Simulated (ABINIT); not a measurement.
Geometry relaxation, with input and output: FeSi$_{2}$ (part 1 of 4)

The run: geometry relaxation of FeSi$_{2}$ (3 atoms in the cell). Method and program: Kohn-Sham DFT of a periodic cell, LDA, PseudoDojo NC SR LDA v0.4.1 standard, spin-polarised (ABINIT 10.8.3).

The structure derives from an entry of the Crystallography Open Database.

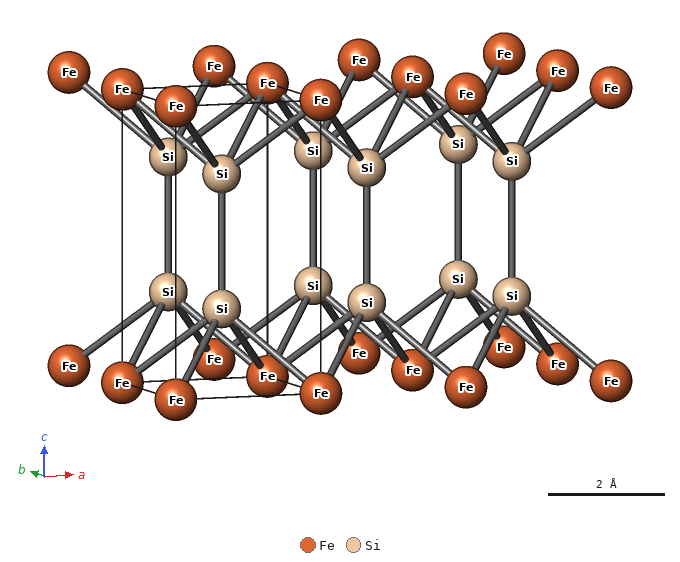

Fig. 1: The starting structure (ball-and-stick view of the cell of the calculation, repeated 3 × 2 × 1, seen slightly off an axis). An atom can appear more than once, as a periodic image.

## Input file
```
# Pseudopotentials
pp_dirpath "./"
pseudos "Fe.upf, Si.upf"

# Structure
acell 2.684 2.684 5.128 Angstrom
rprim
     1.0000000000     0.0000000000     0.0000000000
     0.0000000000     1.0000000000     0.0000000000
     0.0000000000     0.0000000000     1.0000000000
ntypat 2
znucl 26 14
natom 3
typat 1 2 2
chkprim 0
chksymtnons 0
tolsym 1.0e-6
xred
            0.0            0.0            0.0
            1/2            1/2   0.7300000000
            1/2            1/2   0.2700000000

# Plane-wave basis
ecut 46.0
ecutsm 0.5

# k points
kptopt 1
ngkpt 8 8 4
nshiftk 1
shiftk 0.0 0.0 0.0

# Exchange and correlation
ixc 7

# Bands and occupations
nband 17
occopt 3
tsmear 0.05 eV

# Spin
nsppol 2
spinat
     0.0000000000     0.0000000000     3.0000000000
     0.0000000000     0.0000000000     0.0000000000
     0.0000000000     0.0000000000     0.0000000000

# SCF cycle
nstep 80
tolvrs 1.0e-12

# Output
iomode 3
prteig 0
prtebands 0
prtwf 0
prtden 0

# Relaxation
ionmov 2
optcell 2
ntime 50
tolmxf 2.0e-5
dilatmx 1.08
```

Machine: 4 threads of Intel Xeon (Sapphire Rapids), 32 GiB of memory available, shared host.

Run as:
```bash
mpirun --bind-to none -np 4 abinit run.abi > log 2>&1
```

## The program's output
```
.Version 10.8.3 of ABINIT
 Symmetries : space group P4/m m m (#123); Bravais tP (primitive tetrag.)
================================================================================
 Values of the parameters that define the memory need of the present run
     intxc =       0    ionmov =       2      iscf =       7    lmnmax =       6
     lnmax =       6     mgfft =      64  mpssoang =       3    mqgrid =    3196
     natom =       3  nloc_mem =       1    nspden =       2   nspinor =       1
    nsppol =       2      nsym =      16    n1xccc =    2501    ntypat =       2
    occopt =       3   xclevel =       1
       mpw =        4722          nfft =       82944          nkpt =          45
================================================================================
================================================================================

--------------------------------------------------------------------------------
------------- Echo of variables that govern the present computation ------------
--------------------------------------------------------------------------------
 -outvars: echo values of preprocessed input variables --------
            acell      5.0720249219E+00  5.0720249219E+00  9.6905155737E+00 Bohr
              amu      5.58470000E+01  2.80855000E+01
          chkprim           0
      chksymtnons           0
          dilatmx      1.08000000E+00
             ecut      4.60000000E+01 Hartree
           ecutsm      5.00000000E-01 Hartree
           ionmov           2
              ixc           7
         kptrlatt        8    0    0      0    8    0      0    0    4
          kptrlen      3.87620623E+01
            natom           3
            nband          17
            ngfft          36      36      64
             nkpt          45
           nspden           2
           nsppol           2
            nstep          80
             nsym          16
            ntime          50
           ntypat           2
           occopt           3
          optcell           2
           prtden           0
        prtebands           0
           prteig           0
            prtwf           0
          spgroup         123
           spinat      0.0000000000E+00  0.0000000000E+00  3.0000000000E+00
                       0.0000000000E+00  0.0000000000E+00  0.0000000000E+00
                       0.0000000000E+00  0.0000000000E+00  0.0000000000E+00
           tolmxf      2.00000000E-05
           tolsym      1.00000000E-06
           tolvrs      1.00000000E-12
           tsmear      1.83746611E-03 Hartree
            typat      1  2  2
           xangst      0.0000000000E+00  0.0000000000E+00  0.0000000000E+00
                       1.3420000000E+00  1.3420000000E+00  3.7434400000E+00
                       1.3420000000E+00  1.3420000000E+00  1.3845600000E+00
            xcart      0.0000000000E+00  0.0000000000E+00  0.0000000000E+00
                       2.5360124610E+00  2.5360124610E+00  7.0740763688E+00
                       2.5360124610E+00  2.5360124610E+00  2.6164392049E+00
             xred      0.0000000000E+00  0.0000000000E+00  0.0000000000E+00
                       5.0000000000E-01  5.0000000000E-01  7.3000000000E-01
                       5.0000000000E-01  5.0000000000E-01  2.7000000000E-01
            znucl       26.00000   14.00000

================================================================================

 chkinp: Checking input parameters for consistency.

================================================================================
== DATASET  1 ==================================================================

--- !DatasetInfo
iteration_state: {dtset: 1, }
dimensions: {natom: 3, nkpt: 45, mband: 17, nsppol: 2, nspinor: 1, nspden: 2, mpw: 4722, }
cutoff_energies: {ecut:  46.0, pawecutdg:  -1.0, }
electrons: {nelect:   2.40000000E+01, charge:   0.00000000E+00, occopt:   3.00000000E+00, tsmear:   1.83746611E-03, }
meta: {optdriver: 0, ionmov: 2, optcell: 2, iscf: 7, paral_kgb: 0, }
...

 Exchange-correlation functional for the present dataset will be:
  LDA: Perdew-Wang 92 LSD fit to Ceperley-Alder data - ixc=7
  J.P.Perdew and Y.Wang, PRB 45, 13244 (1992)

 Real(R)+Recip(G) space primitive vectors, cartesian coordinates (Bohr,Bohr^-1):
 R(1)=  5.0720249  0.0000000  0.0000000  G(1)=  0.1971599  0.0000000  0.0000000
 R(2)=  0.0000000  5.0720249  0.0000000  G(2)=  0.0000000  0.1971599  0.0000000
 R(3)=  0.0000000  0.0000000  9.6905156  G(3)=  0.0000000  0.0000000  0.1031937
 Unit cell volume ucvol=  2.4929275E+02 bohr^3
 Angles (23,13,12)=  9.00000000E+01  9.00000000E+01  9.00000000E+01 degrees

 getcut: wavevector=  0.0000  0.0000  0.0000  ngfft=  36  36  64
         ecut(hartree)=     53.654   => boxcut(ratio)=   2.00293

--- Pseudopotential description ------------------------------------------------
- pspini: atom type   1  psp file is ./Fe.upf
  26.00000  16.00000  180309                  znucl, zion, pspdat
12 -1012 2 -1 1408                            pspcod,pspxc,lmax,lloc,mmax
     nproj     2     2     2

- pspini: atom type   2  psp file is ./Si.upf
  14.00000   4.00000  180309                  znucl, zion, pspdat
12 -1012 2 -1 1510                            pspcod,pspxc,lmax,lloc,mmax
     nproj     2     2     2

   6.83648474E+02                                ecore*ucvol(ha*bohr**3)
--------------------------------------------------------------------------------

================================================================================

=== [ionmov= 2] Broyden-Fletcher-Goldfarb-Shanno method (forces)
================================================================================

--- Iteration: ( 1/50) Internal Cycle: (1/1)
--------------------------------------------------------------------------------

---SELF-CONSISTENT-FIELD CONVERGENCE--------------------------------------------

--- !BeginCycle
iteration_state: {dtset: 1, itime: 1, icycle: 1, }
solver: {iscf: 7, nstep: 80, nline: 4, wfoptalg: 0, }
tolerances: {tolvrs: 1.00E-12, }
...

     iter   Etot(hartree)      deltaE(h)  residm     vres2   difmagsph maxmagsph
 ETOT  1  -133.38874501281    -1.334E+02 2.810E-01 6.228E+02 7.166E-01 7.166E-01
 ETOT  2  -132.36645332419     1.022E+00 9.383E-02 2.781E+04 2.949E-01 4.217E-01
 ETOT  3  -133.13882640592    -7.724E-01 5.312E-02 1.343E+04 2.025E-01 6.242E-01
 ETOT  4  -133.80787960530    -6.691E-01 2.165E-02 4.619E+02 4.430E-02 5.799E-01
 ETOT  5  -133.82467191019    -1.679E-02 2.082E-03 2.582E+01 1.026E-01 4.773E-01
 ETOT  6  -133.82388970730     7.822E-04 2.433E-03 6.986E+01 1.149E-01 3.623E-01
 ETOT  7  -133.82629284725    -2.403E-03 9.668E-04 2.108E+01 9.015E-02 2.722E-01
 ETOT  8  -133.82716108694    -8.682E-04 1.363E-03 6.755E+00 8.092E-02 1.913E-01
 ETOT  9  -133.82749808986    -3.370E-04 4.868E-04 6.717E-01 4.289E-02 1.484E-01
 ETOT 10  -133.82756780679    -6.972E-05 5.514E-04 4.967E-03 4.821E-02 1.002E-01
 ETOT 11  -133.82757711597    -9.309E-06 3.656E-04 2.090E-03 1.924E-02 8.092E-02
 ETOT 12  -133.82758823020    -1.111E-05 3.767E-04 3.026E-03 3.855E-02 4.237E-02
 ETOT 13  -133.82759132803    -3.098E-06 2.937E-04 6.994E-04 2.148E-02 2.089E-02
 ETOT 14  -133.82759211350    -7.855E-07 3.777E-04 1.868E-04 1.336E-02 7.528E-03
 ETOT 15  -133.82759223326    -1.198E-07 2.230E-04 2.683E-05 6.628E-03 9.004E-04
 ETOT 16  -133.82759223621    -2.950E-09 4.728E-04 1.866E-06 1.091E-03 1.906E-04
 ETOT 17  -133.82759223642    -2.115E-10 1.605E-04 2.170E-08 1.884E-04 2.227E-06
 ETOT 18  -133.82759223644    -1.668E-11 4.713E-04 1.067E-08 2.830E-05 3.052E-05
 ETOT 19  -133.82759223644     1.251E-12 1.100E-04 8.362E-11 1.933E-05 1.120E-05
 ETOT 20  -133.82759223643     9.692E-12 3.684E-04 6.171E-11 4.472E-06 6.727E-06
 ETOT 21  -133.82759223643    -3.411E-12 7.283E-05 5.365E-12 2.555E-06 4.171E-06
 ETOT 22  -133.82759223643    -1.535E-12 2.390E-04 5.923E-12 1.915E-06 2.256E-06
 ETOT 23  -133.82759223644    -7.475E-12 4.713E-05 3.694E-13 1.601E-06 6.549E-07

 At SCF step   23       vres2   =  3.69E-13 < tolvrs=  1.00E-12 =>converged.

 Cartesian components of stress tensor (hartree/bohr^3)
  sigma(1 1)=  1.85429361E-04  sigma(3 2)=  0.00000000E+00
  sigma(2 2)=  1.85429361E-04  sigma(3 1)=  0.00000000E+00
  sigma(3 3)=  2.65167704E-04  sigma(2 1)=  0.00000000E+00

--- !ResultsGS
iteration_state: {dtset: 1, itime: 1, icycle: 1, }
comment   : Summary of ground state results
lattice_vectors:
- [  5.0720249,   0.0000000,   0.0000000, ]
- [  0.0000000,   5.0720249,   0.0000000, ]
- [  0.0000000,   0.0000000,   9.6905156, ]
lattice_lengths: [   5.07202,    5.07202,    9.69052, ]
lattice_angles: [ 90.000,  90.000,  90.000, ] # degrees, (23, 13, 12)
lattice_volume:   2.4929275E+02
convergence: {deltae: -7.475E-12, res2:  3.694E-13, residm:  4.713E-05, diffor: null, }
etotal    :  -1.33827592E+02
entropy   :   0.00000000E+00
fermie    :   4.01340432E-01
cartesian_stress_tensor: # hartree/bohr^3
- [  1.85429361E-04,   0.00000000E+00,   0.00000000E+00, ]
- [  0.00000000E+00,   1.85429361E-04,   0.00000000E+00, ]
- [  0.00000000E+00,   0.00000000E+00,   2.65167704E-04, ]
pressure_GPa:  -6.2375E+00
xred      :
- [  0.0000E+00,   0.0000E+00,   0.0000E+00, Fe]
- [  5.0000E-01,   5.0000E-01,   7.3000E-01, Si]
- [  5.0000E-01,   5.0000E-01,   2.7000E-01, Si]
cartesian_forces: # hartree/bohr
- [ -0.00000000E+00,  -0.00000000E+00,  -0.00000000E+00, ]
- [ -0.00000000E+00,  -0.00000000E+00,  -1.54633340E-03, ]
- [ -0.00000000E+00,  -0.00000000E+00,   1.54633340E-03, ]
force_length_stats: {min:   0.00000000E+00, max:   1.54633340E-03, mean:   1.03088894E-03, }
...

 Integrated electronic and magnetization densities in atomic spheres:
 ------------------------------------------------------------------------------------------------------------
 Radius=ratsph(iatom), smearing ratsm=  0.0000. Diff(up-dn)=approximate z local magnetic moment.
    Atom    Radius    up_density   dn_density  Total(up+dn)  Diff(up-dn)
    1 Fe   2.00000     7.199735     7.199736     14.399471    -0.000001
    2 Si   2.00000     0.906588     0.906588      1.813176     0.000000
    3 Si   2.00000     0.906588     0.906588      1.813176     0.000000
 ------------------------------------------------------------------------------------------------------------
  Sum:                 9.012912     9.012912     18.025824    -0.000001
 Total magnetization (from the atomic spheres):               -0.000001
 Total magnetization (exact up - dn):                         -0.000001

---OUTPUT-----------------------------------------------------------------------

 Cartesian coordinates (xcart) [bohr]
  0.00000000000000E+00  0.00000000000000E+00  0.00000000000000E+00
  2.53601246096824E+00  2.53601246096824E+00  7.07407636876823E+00
  2.53601246096824E+00  2.53601246096824E+00  2.61643920488688E+00
 Reduced coordinates (xred)
  0.00000000000000E+00  0.00000000000000E+00  0.00000000000000E+00
  5.00000000000000E-01  5.00000000000000E-01  7.30000000000000E-01
  5.00000000000000E-01  5.00000000000000E-01  2.70000000000000E-01
 Cartesian forces (fcart) [Ha/bohr]; max,rms= 1.54633E-03 7.28949E-04 (free atoms)
 -0.00000000000000E+00 -0.00000000000000E+00 -0.00000000000000E+00
 -0.00000000000000E+00 -0.00000000000000E+00 -1.54633340352805E-03
 -0.00000000000000E+00 -0.00000000000000E+00  1.54633340352805E-03
 Gradient of E wrt nuclear positions in reduced coordinates (gred)
  0.00000000000000E+00  0.00000000000000E+00  0.00000000000000E+00
  0.00000000000000E+00  0.00000000000000E+00  1.49847679289517E-02
  0.00000000000000E+00  0.00000000000000E+00 -1.49847679289517E-02
 Scale of Primitive Cell (acell) [bohr]
  5.07202492193649E+00  5.07202492193649E+00  9.69051557365511E+00
 Real space primitive translations (rprimd) [bohr]
  5.07202492193649E+00  0.00000000000000E+00  0.00000000000000E+00
  0.00000000000000E+00  5.07202492193649E+00  0.00000000000000E+00
  0.00000000000000E+00  0.00000000000000E+00  9.69051557365511E+00
 Unitary Cell Volume (ucvol) [Bohr^3]=  2.49292746034222E+02
 Angles (23,13,12)= [degrees]
  9.00000000000000E+01  9.00000000000000E+01  9.00000000000000E+01
 Lengths [Bohr]
  5.07202492193649E+00  5.07202492193649E+00  9.69051557365511E+00
 Stress tensor in cartesian coordinates (strten) [Ha/bohr^3]
  1.85429360894489E-04  0.00000000000000E+00  0.00000000000000E+00
  0.00000000000000E+00  1.85429360894489E-04  0.00000000000000E+00
  0.00000000000000E+00  0.00000000000000E+00  2.65167704195993E-04
 Total energy (etotal) [Ha]= -1.33827592236439E+02

--- Iteration: ( 2/50) Internal Cycle: (1/1)
--------------------------------------------------------------------------------

---SELF-CONSISTENT-FIELD CONVERGENCE--------------------------------------------

--- !BeginCycle
iteration_state: {dtset: 1, itime: 2, icycle: 1, }
solver: {iscf: 7, nstep: 80, nline: 4, wfoptalg: 0, }
tolerances: {tolvrs: 1.00E-12, }
...
```

Cost: the LDA cell relaxation behind this (3 atoms in its input) took 9.6 min on 4 MPI ranks of Intel Xeon Platinum 8488C (Sapphire Rapids). The machine was shared, so the time is rough.
